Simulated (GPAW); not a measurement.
**Dielectric function and optical constants of NiS**

Aim: the dielectric function of NiS, and the optical constants that follow from it.

Method: DFT, PBE, plane-wave PAW (GPAW data sets), scalar-relativistic, RPA, optical limit, in GPAW 26.7.0.

## Step 1: The structure

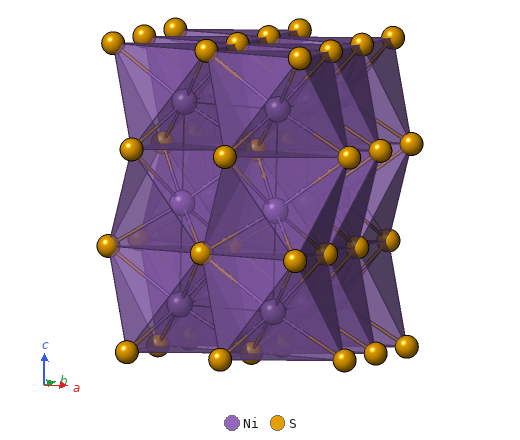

The cell as given, slightly off an axis (nickel purple, sulfur orange). 1×2×1 cells are drawn. Some periodic images of atoms are drawn too.

## Step 2: Ground state

The self-consistent density comes first; it also tells whether there is a gap, which decides the occupations and the need for a Drude term.

This step: DFT, PBE, plane-wave PAW (GPAW data sets), scalar-relativistic, ground state (GPAW 26.7.0).

The input, gs.py:

```python
from ase import Atoms
from ase.dft.bandgap import bandgap
from gpaw import GPAW, PW, FermiDirac

atoms = Atoms(['Ni', 'Ni', 'S', 'S'],
              cell=[[3.44560000, 0.00000000, 0.00000000],
                    [-1.72280000, 2.98397713, 0.00000000],
                    [0.00000000, 0.00000000, 5.40500000]],
              scaled_positions=[[0.00000000, 0.00000000, 0.50000000],
                                [0.00000000, 0.00000000, 0.00000000],
                                [0.66666667, 0.33333333, 0.77500000],
                                [0.33333333, 0.66666667, 0.27500000]],
              pbc=[True, True, True])
atoms.set_initial_magnetic_moments([1.0, 1.0, 0.0, 0.0])
atoms.calc = GPAW(mode=PW(400), xc='PBE', kpts={'size': (8, 8, 4), 'gamma': True},
                  occupations=FermiDirac(0.05), maxiter=150, txt='gs.txt')
print('energy (eV)', atoms.get_potential_energy())
print('Fermi level (eV)', atoms.calc.get_fermi_level())
print('valence electrons', atoms.calc.get_number_of_electrons())
print('gap (eV)', bandgap(atoms.calc, output=None)[0])
print('direct gap (eV)', bandgap(atoms.calc, direct=True, output=None)[0])
print('moments', atoms.get_magnetic_moments().round(3).tolist())
atoms.calc.write('gs.gpw')
```

Command:

```bash
> OMP_NUM_THREADS=1 python gs.py
```

Numbers of over 12 decimals in the logs are rounded to 6 here.

Output:

```text
__  _  _
 | _ |_)|_||  |
 |__||  | ||/\| - 26.7.0

Versions:
  Python: 3.12.14
  ASE:    3.29.0
  Numpy:  2.5.5
  Scipy:  1.18.1
  Libxc:  7.0.0

Input parameters:
  mode=PW(ecut=400.0),
  kpts=MonkhorstPack(size=(8, 8, 4), gamma=True),
  maxiter=150,
  occupations=Occupations(name='fermi-dirac', width=0.05, fixmagmom=False),
  xc=XC(name='PBE')

Diagonalizing LCAO Hamiltonian
Converting LCAO to pw mode

            S

       NiS

       Ni

Atoms  # Å, Bohr magnetons
|   | symbol |         x |        y |        z |    initial magnetic moments |
| 0 |     Ni |  0.000000 | 0.000000 | 2.702500 | ( 0.0000,  0.0000,  1.0000) |
| 1 |     Ni |  0.000000 | 0.000000 | 0.000000 | ( 0.0000,  0.0000,  1.0000) |
| 2 |      S |  1.722800 | 0.994659 | 4.188875 | ( 0.0000,  0.0000,  0.0000) |
| 3 |      S | -0.000000 | 1.989318 | 1.486375 | ( 0.0000,  0.0000,  0.0000) |

Unit cell  # Å
| periodic |         x |        y |        z |  lengths |     angles |
|      yes |  3.445600 | 0.000000 | 0.000000 | 3.445600 |  90.000000 |
|      yes | -1.722800 | 2.983977 | 0.000000 | 3.445600 |  90.000000 |
|      yes |  0.000000 | 0.000000 | 5.405000 | 5.405000 | 120.000000 |

Number of symmetries: 6
Symmetry operations  # r_c * U_cc + t_c -> r_c
|   | kind |            matrix            |
| 0 |  σ   |  1, 1, 0,  0,-1, 0,  0, 0, 1 |
| 1 |  E   |  1, 0, 0,  0, 1, 0,  0, 0, 1 |
| 2 |  C3  |  0, 1, 0, -1,-1, 0,  0, 0, 1 |
| 3 |  σ   |  0,-1, 0, -1, 0, 0,  0, 0, 1 |
| 4 |  σ   | -1, 0, 0,  1, 1, 0,  0, 0, 1 |
| 5 |  C3  | -1,-1, 0,  1, 0, 0,  0, 0, 1 |

BZ-sampling:
  Number of BZ points: 256
  Number of IBZ points: 35

  Monkhorst-Pack size: [8, 8, 4]
  Monkhorst-Pack shift: [0.0625, 0.0625, 0.125]

K-points  # in reciprocal-cell coordinates
|     |                                coordinates |     weight |
|   0 | (  0.00000000,   0.00000000,   0.00000000) | 0.00390625 |
|   1 | (  0.00000000,   0.00000000,   0.25000000) | 0.00781250 |
|   2 | (  0.00000000,   0.00000000,   0.50000000) | 0.00390625 |
|   3 | (  0.12500000,   0.00000000,  -0.25000000) | 0.02343750 |
|   4 | (  0.12500000,   0.00000000,   0.00000000) | 0.02343750 |
|   5 | (  0.12500000,   0.00000000,   0.25000000) | 0.02343750 |
|   6 | (  0.12500000,   0.00000000,   0.50000000) | 0.02343750 |
|   7 | (  0.25000000,  -0.12500000,   0.00000000) | 0.02343750 |
|   8 | (  0.25000000,  -0.12500000,   0.25000000) | 0.04687500 |
|   9 | (  0.25000000,  -0.12500000,   0.50000000) | 0.02343750 |
| ... |                                            |            |
|  34 | (  0.50000000,   0.50000000,   0.50000000) | 0.01171875 |

Plane wave coefficients: 1025
Cutoff: 400.0 eV

Spin-components: 2 (collinear spins)
Bands:           32
Projectors:      22
Spin-degeneracy: 1
Datatype:        complex128

Parallelization:
  kpt:    1
  domain: 1
  band:   1

Density:
  Valence electrons: 44.0
  Components: 2
  Grid points: [16 16 25]
  Charge: 0.0  # |e|

Potential:
  Grid points: [16 16 25]

species:
  Ni:
    name:    Nickel
    id:
    Z:       28.0
    valence: 16
    core:    12
    charge:  0.0  # [|e|]
    compensation charges:
      type: gauss
      rc: 0.36  # [Å]
      lmax: 2
    cutoffs:
      filter: 2.14  # [Å]
      core: 1.98  # [Å]
    projectors
    | kind |    occ | energy [eV] | rcut [Å] |
    |   4s |  2.000 |      -5.642 |    1.164 |
    |   3p |  6.000 |     -71.394 |    1.207 |
    |   4p |  0.000 |      -1.226 |    1.207 |
    |   3d |  8.000 |      -8.875 |    1.138 |
    |    s |        |      21.570 |    1.164 |
    |    d |        |      18.337 |    1.138 |

    Using partial waves for Ni as LCAO basis

  S:
    name:    Sulfur
    id:
    Z:       16.0
    valence: 6
    core:    10
    charge:  0.0  # [|e|]
    compensation charges:
      type: gauss
      rc: 0.24  # [Å]
      lmax: 2
    cutoffs:
      filter: 1.77  # [Å]
      core: 1.66  # [Å]
    projectors
    | kind |    occ | energy [eV] | rcut [Å] |
    |   3s |  2.000 |     -17.254 |    0.974 |
    |   3p |  4.000 |      -7.008 |    0.979 |
    |    s |        |       9.957 |    0.974 |
    |    p |        |      20.203 |    0.979 |
    |    d |        |       0.000 |    0.900 |

    Using partial waves for S as LCAO basis

Reference energy: -104451.236690  # eV

eigensolver:
  PPCG
  Converge bands: occupied
  niter=2

density mixing:
  MSR1-Mixer
  Pratt-step length: 0.05
  Maximum mixing coefficient: 0.75
  Old densities: 10
  SVD Regularization: 0.005
  Good broyden scale: 1.0
  Trust region scale: 1.0
  Backstep threshold: 4.0
  History deletion threshold: 6.0
  Fourier metric: weight=20.0, sigma=0.015

occupation numbers:
  Fermi-Dirac:
    width: 0.0500  # eV

poisson solver:
  ecut: 3200.0  # eV

xc functional:
  name: PBE with 2 nearest neighbor stencil

convergence criteria:
- Maximum [total energy] change in last 3 cyles: 0.0005 eV / valence electron
- Maximum integral of absolute [dens]ity change: 0.0001 electrons / valence electron
- Maximum integral of absolute [eigenst]ate change: 4e-08 eV^2 / valence electron
maximum number of iterations: 150

SCF iterations
|iter     |      energy | eigst |  dens |  magmom |
|iter:   1||  -24.471197 | +0.34 |       |  +2.0010|
|iter:   2||  -23.769909 | -1.50 | -1.01 |  +1.9304|
|iter:   3||  -23.375728 | -1.82 | -1.12 |  +1.6278|
|iter:   4||  -23.459878 | -3.08 | -1.40 |  +1.3292|
|iter:   5||  -23.515746 | -2.64 | -1.53 |  +0.8416|
|iter:   6||  -23.667388 | -2.79 | -1.99 |  +0.5580|
|iter:   7||  -23.536410 | -2.86 | -1.60 |  +0.5175|
|iter:   8||  -23.544851 | -3.63 | -2.06 |  +0.3010|
|iter:   9||  -23.551559c| -3.72 | -2.15 |  +0.1140|
|iter:  10||  -23.552849c| -4.19 | -2.59 |  +0.0310|
|iter:  11||  -23.552960c| -4.78 | -3.02 |  +0.0237|
|iter:  12||  -23.552965c| -5.25 | -3.16 |  +0.0153|
|iter:  13||  -23.552986c| -6.19 | -3.73 |  +0.0069|
|iter:  14||  -23.552991c| -6.78 | -4.03c|  +0.0027|
|iter:  15||  -23.552994c| -7.33 | -4.37c|  +0.0000|
|iter:  16||  -23.552993c| -8.39c| -4.67c|  -0.0002|

Converged in 16 steps
SCF loop duration: 52.291 s (3.268 s/step)
Energy contributions relative to reference atoms: (reference = -104451.236690)

Energy contributions:
  Kinetic:          26.252574
  Coulomb:         -21.051154
  Zero:              0.319528
  External:          0.000000
  Xc:              -29.062771
  Entropy:          -0.022339
  Spinorbit:         0.000000
  ----------------------------
  Free energy:     -23.564163
  Extrapolated:    -23.552993

dipole moment: (-6.932628, -12.007666, -10.437145)  # |e|*Ang

Total magnetic moment: (0.000000, 0.000000, -0.000229)

Local magnetic moments
|        x |        y |         z |
| 0.000000 | 0.000000 | -0.004397 |  # Ni   0
| 0.000000 | 0.000000 |  0.004258 |  # Ni   1
| 0.000000 | 0.000000 |  0.000101 |  # S    2
| 0.000000 | 0.000000 | -0.000160 |  # S    3

Fermi level: 8.334
Eigenvalues  # (at kpt = [0.000, 0.000, 0.000])
| band index |      eig [eV] | occ [0-1] |      eig [eV] | occ [0-1] |
|          0 |       -55.447 |     1.000 |       -55.447 |     1.000 |
|        ... |               |           |               |           |
|         14 |         5.965 |     1.000 |         5.965 |     1.000 |
|         15 |         5.965 |     1.000 |         5.965 |     1.000 |
|         16 |         6.847 |     1.000 |         6.847 |     1.000 |
|         17 |         6.848 |     1.000 |         6.848 |     1.000 |
|         18 |         7.130 |     1.000 |         7.129 |     1.000 |
|         19 |         7.130 |     1.000 |         7.130 |     1.000 |
|         20 |         7.439 |     1.000 |         7.439 |     1.000 |
|         21 |         7.905 |     1.000 |         7.905 |     1.000 |
|         22 |         9.867 |     0.000 |         9.867 |     0.000 |
|         23 |         9.867 |     0.000 |         9.867 |     0.000 |
|         24 |        12.010 |     0.000 |        12.010 |     0.000 |
|         25 |        12.338 |     0.000 |        12.338 |     0.000 |
|         26 |        15.051 |     0.000 |        15.051 |     0.000 |
|         27 |        15.051 |     0.000 |        15.051 |     0.000 |
|         28 |        18.161 |     0.000 |        18.161 |     0.000 |
|         29 |        18.496 |     0.000 |        18.496 |     0.000 |
|        ... |               |           |               |           |
|         31 |        19.280 |     0.000 |        19.280 |     0.000 |

No gap
No difference between direct/indirect transitions

--- standard output ---
energy (eV) -23.552993
Fermi level (eV) 8.333842
valence electrons 44.0
gap (eV) 0.0
direct gap (eV) 0.0
moments [-0.004, 0.004, 0.0, -0.0]
```

The job ended after 56 s (1 thread of Arm Neoverse V2, shared host; peak memory 0.18 GiB).

Numbers from this step:

```
energy       : -23.55 eV
Fermi energy : 8.334 eV
electrons    : 44
site moments : -0.004, 0.004, 0, 0 μB
```

There are states at the Fermi level within the smearing, so the occupations stay smeared and the carriers get a Drude term.

## Step 3: Bands for the response

At the fixed density, many empty bands are solved on the mesh of the response, since the spectrum sums over them.

This step: DFT, PBE, plane-wave PAW (GPAW data sets), scalar-relativistic, bands at fixed density (GPAW 26.7.0).

The input, nscf.py:

```python
from ase.dft.bandgap import bandgap
from gpaw import GPAW, FermiDirac

calc = GPAW('gs.gpw').fixed_density(kpts={'size': (12, 12, 6), 'gamma': True}, nbands=56, convergence={'bands': 50},
                                    occupations=FermiDirac(0.05), txt='nscf.txt')
print('gap (eV)', bandgap(calc, output=None)[0])
print('direct gap (eV)', bandgap(calc, direct=True, output=None)[0])
print('top band over the Fermi level (eV)', min(calc.get_eigenvalues(kpt=k)[49] for k in range(len(calc.get_ibz_k_points()))) - calc.get_fermi_level())
calc.write('full.gpw', mode='all')
```

Command:

```bash
> OMP_NUM_THREADS=1 python nscf.py
```

Output:

```text
Diagonalizing LCAO Hamiltonian
Converting LCAO to pw mode
convergence criteria:
- Maximum integral of absolute [eigenst]ate change: 4e-08 eV^2 / valence electron
maximum number of iterations: 150

SCF iterations
|iter     |      energy | eigst |  dens |  magmom |
|iter:   1||             | +3.03 |       |  -0.0002|
|iter:   2||             | +2.22 |       |  -0.0002|
|iter:   3||             | +1.34 |       |  -0.0002|
|iter:   4||             | +0.23 |       |  -0.0002|
|iter:   5||             | -0.70 |       |  -0.0002|
|iter:   6||             | -1.71 |       |  -0.0002|
|iter:   7||             | -2.64 |       |  -0.0002|
|iter:   8||             | -3.61 |       |  -0.0002|
|iter:   9||             | -4.53 |       |  -0.0002|
|iter:  10||             | -5.45 |       |  -0.0002|
|iter:  11||             | -6.31 |       |  -0.0002|
|iter:  12||             | -7.07 |       |  -0.0002|
|iter:  13||             | -7.58c|       |  -0.0002|
SCF steps: 13
  __  _  _
 | _ |_)|_||  |
 |__||  | ||/\| - 26.7.0

Versions:
  Python: 3.12.14
  ASE:    3.29.0
  Numpy:  2.5.5
  Scipy:  1.18.1
  Libxc:  7.0.0

Input parameters:
  mode=PW(ecut=400.0),
  convergence={'bands': 50},
  gpts=array([16, 16, 25]),
  kpts=MonkhorstPack(size=(12, 12, 6), gamma=True),
  maxiter=150,
  nbands=56,
  occupations=Occupations(name='fermi-dirac', width=0.05, fixmagmom=False),
  parallel={},
  xc=XC(name='PBE')

--- standard output ---
gap (eV) 0.0
direct gap (eV) 0.0
top band over the Fermi level (eV) 25.882041
```

Run time: 3.4 min. Hardware: 1 thread; peak memory 0.37 GiB.

## Step 4: Dielectric function, RPA

Transitions between filled and empty bands, summed over the zone, give the optical response, so mesh, band count and broadening shape it.

The induced potential is part of this response.

This step: DFT, PBE, plane-wave PAW (GPAW data sets), scalar-relativistic, RPA, optical limit (GPAW 26.7.0).

The input, df.py:

```python
from gpaw.response.df import DielectricFunction

df = DielectricFunction('full.gpw', frequencies={'type': 'nonlinear', 'domega0': 0.03, 'omega2': 8},
                        ecut=50,
                        eta=0.1,
                        nbands=50,
                        rate=0.2,
                        txt='df.txt')
for direction in ['x', 'z']:
    df.get_dielectric_function(xc='RPA', direction=direction, filename=f'df_{direction}.csv')
```

Command:

```bash
> OMP_NUM_THREADS=1 python df.py
```

Output:

```text
Using integrator: PointIntegrator
NonLinearFrequencyDescriptor(from 0.000 to 93.938 eV, 535 points)
Nonperiodic BCs:  [False False False]
Using integrator: PointIntegrator
NonLinearFrequencyDescriptor(from 0.000 to 93.938 eV, 535 points)
Nonperiodic BCs:  [False False False]
Using integrator: PointIntegrator

Calculating chi0 body with:
    Ground state adapter containing:
    Number of spins: 2
    Number of kpoints: 864
    Number of irreducible kpoints: 100
    Number of completely occupied states: 20
    Number of partially occupied states: 24

    Linear response parametrization:
    q_c: [0.0, 0.0, 0.0]
    Number of frequency points: 535
    Planewave cutoff: 50.0
    Number of bands: 50
    Number of planewaves: 37
    Broadening (eta): 0.1

Integrating chi0 body.

Symmetries of q_c:
    Direct symmetries (Uq -> q): 6
    Indirect symmetries (TUq -> q): 6
In total 12 allowed symmetries.

100 groups of equivalent kpoints. 88.425926% reduction.

Integral kind: spectral function

Calculating chi0 optical extensions with:
    Ground state adapter containing:
    Number of spins: 2
    Number of kpoints: 864
    Number of irreducible kpoints: 100
    Number of completely occupied states: 20
    Number of partially occupied states: 24

    Linear response parametrization:
    Number of frequency points: 535
    Planewave cutoff: 50.0
    Number of bands: 50
    Number of planewaves: 37
    Broadening (eta): 0.1
Integrating chi0 head and wings.

Symmetries of q_c:
    Direct symmetries (Uq -> q): 6
    Indirect symmetries (TUq -> q): 6
In total 12 allowed symmetries.

100 groups of equivalent kpoints. 88.425926% reduction.

Integral kind: spectral function wings

Calculating drude chi0 with:
    Number of frequency points:535
    Plasma frequency decay rate: 0.2 eV

    Ground state adapter containing:
    Number of spins: 2
    Number of kpoints: 864
    Number of irreducible kpoints: 100
    Number of completely occupied states: 20
    Number of partially occupied states: 24

Symmetries of q_c:
    Direct symmetries (Uq -> q): 6
    Indirect symmetries (TUq -> q): 6
In total 12 allowed symmetries.

100 groups of equivalent kpoints. 88.425926% reduction.

Integral kind: intraband
Plasma frequency:
[[4.  +0.j 0.  -0.j 0.  -0.j]
 [0.  -0.j 4.  +0.j 0.  -0.j]
 [0.  +0.j 0.  -0.j 5.39+0.j]]
```

The job ended after 33 s (1 thread; peak memory 0.27 GiB).

The Im ε has structure finer than the step of the table below, so its rows give means over 1 eV, whole bins alone (the curve runs from 0.619 to 15.0 eV). Peaks (eV: height): E ∥ x 4.5: 7.65, 5.6: 8.11, 8.6: 6.15; E ∥ z 2.5: 10.3, 4.6: 8.75, 4.9: 7.58, 8.2: 6.50.

Sum at mesh points, not converged in k. Im ε against photon energy; means over each step:

```csv
photon energy (eV),E ∥ x,E ∥ z
2,12.8,9.48
3,5.16,7.01
4,3.80,4.02
5,6.81,6.28
6,5.96,3.61
7,3.76,3.54
8,5.26,5.50
9,5.53,4.66
10,3.87,3.42
11,3.13,3.07
12,2.67,2.49
13,1.97,2.01
14,1.47,1.54
```

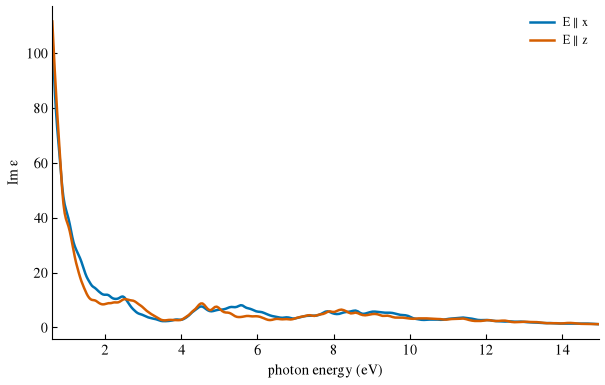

Im ε, plotted against photon energy.

Values under 1 per cm are given as 1; sum at mesh points, not converged in k. Table of absorption coefficient by photon energy:

```csv
photon energy (eV),E ∥ x (1/cm),E ∥ z (1/cm)
1.99,7.1e5,6.7e5
3.98,3.2e5,3.7e5
6.02,1.1e6,9.1e5
8.03,1.2e6,1.2e6
10.03,1.9e6,1.5e6
12.02,1.8e6,1.6e6
14.04,1.6e6,1.5e6
```

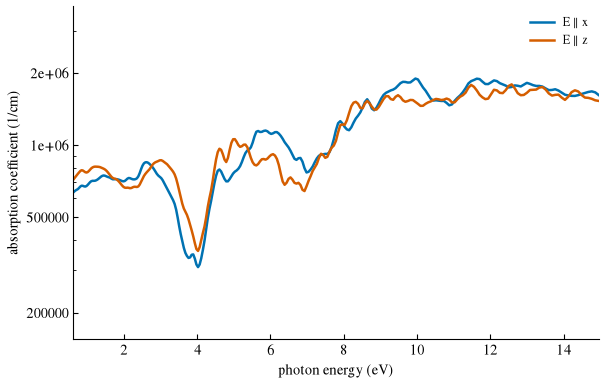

Absorption coefficient against photon energy.

The Im ε, E ∥ x has structure finer than the step of the table below, so its rows give means over 1 eV, whole bins alone (the curve runs from 0.619 to 15.0 eV). Peaks (eV: height): without local fields 4.5: 7.98, 5.6: 8.45, 8.6: 6.99, 11.2: 4.74; with local fields 4.5: 7.65, 5.6: 8.11, 8.6: 6.15.

Sum at mesh points, not converged in k. Im ε, E ∥ x against photon energy; means over each step:

```csv
photon energy (eV),without local fields,with local fields
2,12.8,12.8
3,4.95,5.16
4,3.96,3.80
5,7.14,6.81
6,6.32,5.96
7,4.14,3.76
8,5.94,5.26
9,6.26,5.53
10,4.50,3.87
11,4.31,3.13
12,3.00,2.67
13,2.08,1.97
14,1.62,1.47
```

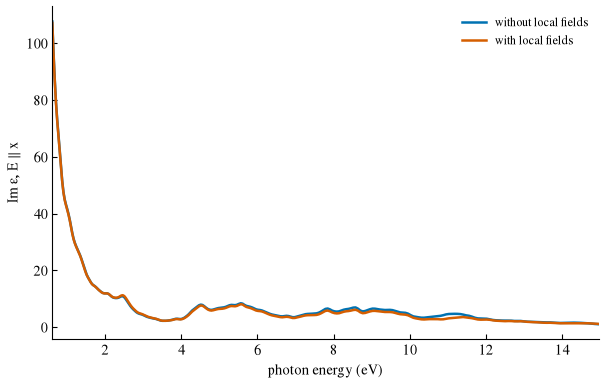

Im ε, E ∥ x against photon energy.

The loss function −Im 1/ε at q → 0 has structure finer than the step of the table below, so its rows give means over 1 eV, whole bins alone (the curve runs from 0.619 to 15.0 eV). Peaks (eV: height): E ∥ x 3.6: 0.435, 6.9: 0.292, 10.9: 0.338; E ∥ z 3.8: 0.373, 6.3: 0.368.

Sum at mesh points, not converged in k. Loss function −Im 1/ε at q → 0 against energy loss; means over each step:

```csv
energy loss (eV),E ∥ x,E ∥ z
2,0.0500,0.0524
3,0.130,0.0902
4,0.223,0.231
5,0.135,0.159
6,0.172,0.278
7,0.248,0.238
8,0.178,0.169
9,0.179,0.208
10,0.218,0.273
11,0.299,0.302
12,0.288,0.345
13,0.359,0.392
14,0.479,0.494
```

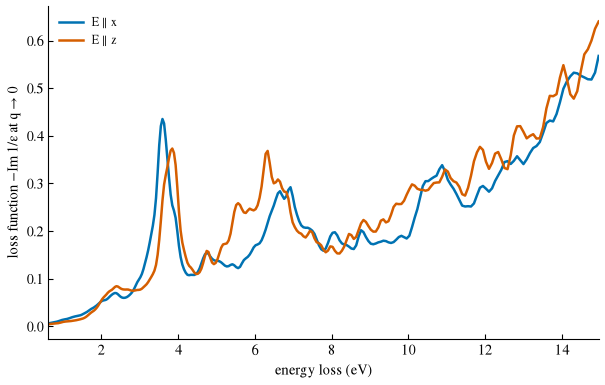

Loss function −Im 1/ε at q → 0, plotted against energy loss.

The reflectivity at normal incidence has structure finer than the step of the table below, so its rows give means over 1 eV, whole bins alone (the curve runs from 0.619 to 15.0 eV). Peaks (eV: height): E ∥ x 2.7: 66.1, 5.7: 38.6, 10.0: 45.6, 12.2: 40.9; E ∥ z 5.0: 42.3, 12.7: 38.4.

Sum at mesh points, not converged in k. Reflectivity at normal incidence against photon energy; means over each step:

```csv
photon energy (eV),E ∥ x (%),E ∥ z (%)
2,66.1,68.5
3,57.5,59.3
4,20.8,27.5
5,31.0,38.5
6,36.5,27.4
7,22.9,19.3
8,27.4,29.1
9,34.2,34.2
10,41.1,33.2
11,31.9,32.0
12,39.3,33.7
13,39.2,35.4
14,37.2,34.6
```

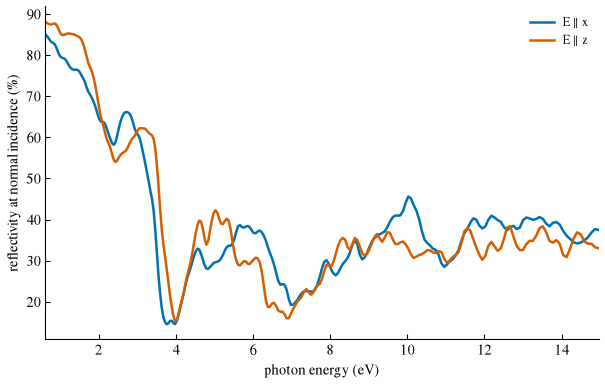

Reflectivity at normal incidence, plotted against photon energy.

From ε follow the optical constants at some laser and lamp lines:

```csv
wavelength (nm),n x,k x,R (%) x,1/α x,n z,k z,R (%) z,1/α z
1550,3.90,8.247,83.1,15 nm,3.49,9.578,87.5,13 nm
633,1.68,3.563,66.1,14 nm,1.24,3.408,70.2,15 nm
532,1.71,3.059,59.0,14 nm,1.61,2.833,56.6,15 nm
405,0.89,2.295,59.8,14 nm,1.17,2.766,62.2,12 nm
365,0.84,1.625,44.2,18 nm,0.78,2.167,60.2,13 nm
308,1.88,0.760,15.3,32 nm,1.65,0.888,15.5,28 nm
248,2.14,1.511,29.5,13 nm,1.67,2.087,41.8,9.5 nm
```

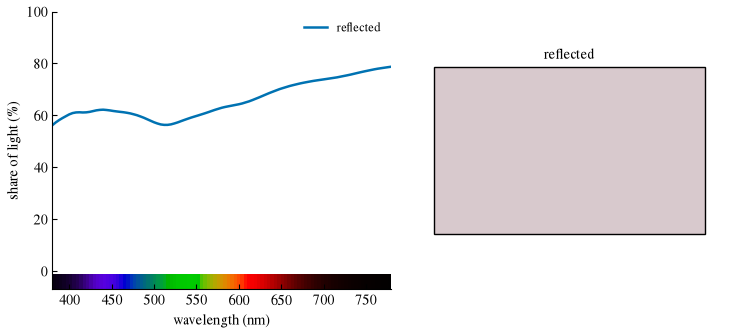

Light reflected across the visible range, with the colour that it makes of daylight (sRGB).

A polished face would reflect 61 % of daylight and look light grey (CIE x = 0.322, y = 0.325 under D65).

## Step 5: Outcome

**Reading.** At this level (PBE, RPA) NiS is a metal. The mesh is too coarse to trust the carriers' weight, the reflectivity or the colour to better than tens of per cent. A polished face would reflect 61 % of daylight and look light grey (CIE x = 0.322, y = 0.325 under D65). The carriers' damping of 0.2 eV is typed, not computed; it shapes the response at the lowest energies. The magnetic state comes from one start and need not be the lowest. In this version of GPAW the matrix elements of the optical limit are incomplete, which can lower ε − 1 by up to a tenth where first-row anions or d states rule, and shift it by more in d metals. GPAW's carrier term has the form −ωp²/(ω + i·rate)², which damps like twice the rate and fails at low energy, so the curves leave the lowest energies out. The sum runs over mesh points 0.19 Å⁻¹ apart with no interpolation, so peaks are partly noise of the mesh, and the Drude plasma energy, a sum over the Fermi surface, isn't converged.

[Machine, clock and banner lines and Python warnings are left out of the logs.]

[Logs are printed without paths, hosts, clocks, repeated set-up lines and the standing remarks that a program may print on its own settings, such as how far it seeks lower states.]

[Hosts, paths, dates, database ids (printed as entryN), source tags and the programs' standing remarks are cut or masked in the printed files.]
